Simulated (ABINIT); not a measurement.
# Phonons of Na with PBEsol and PBE

Na (space group Im3̄m, No. 229). Each set was computed in ABINIT at the lattice constants that its functional gives at zero pressure. Both runs share their settings: phonons by linear response on a 4 × 4 × 4 mesh of wavevectors (a plane-wave cutoff of 1034 eV and 12 × 12 × 12 k-points).

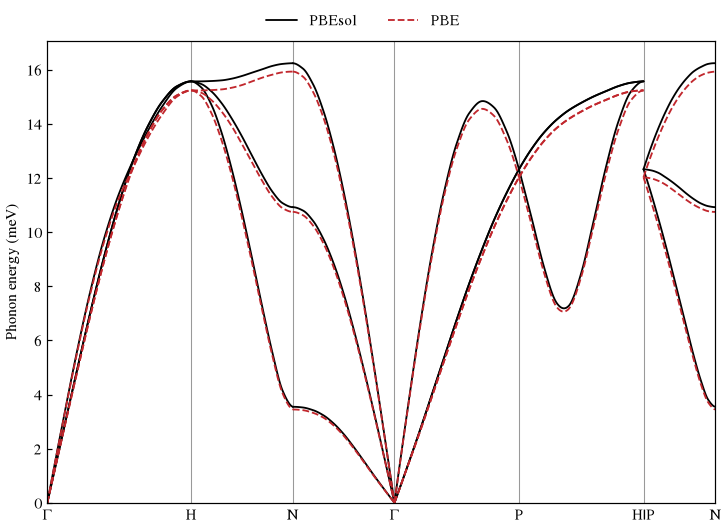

| functional | lattice constants | highest frequency on the path |
| --- | --- | --- |
| PBEsol | a = 4.178 Å | 16.2 meV |
| PBE | a = 4.204 Å | 15.9 meV |

The larger the cell, the lower the top of the spectrum: from PBEsol to PBE the volume grows by 1.8 % and the highest frequency falls by 1.9 %. At H the lowest branch lies at 15.6 meV (PBEsol) and 15.2 meV (PBE).

Measured cost of this study's runs, whether or not they are used above (ABINIT, Na, 1 atom, k-mesh 12×12×12, cutoff 38 Ha), on shared hosts:

| run | level | q-mesh | hardware | wall time |
| --- | --- | --- | --- | --- |
| single point | PBEsol | – | 8 MPI ranks of Arm Neoverse V2 | 7.4 s |
| phonons by linear response | PBEsol | 4×4×4 | 8 MPI ranks of Arm Neoverse V2 | 18 min |
| phonon dispersion | PBEsol | 4×4×4 | 1 thread of Arm Neoverse V2 | 0.57 s |
| single point | PBE | – | 4 MPI ranks of Arm Neoverse V1 | 16 s |
| phonons by linear response | PBE | 4×4×4 | 4 MPI ranks of Arm Neoverse V1 | 46 min |
| phonon dispersion | PBE | 4×4×4 | 1 thread of Arm Neoverse V1 | 0.54 s |

Each time is that of one step. Some steps read the files of earlier runs, which need not all be listed here.
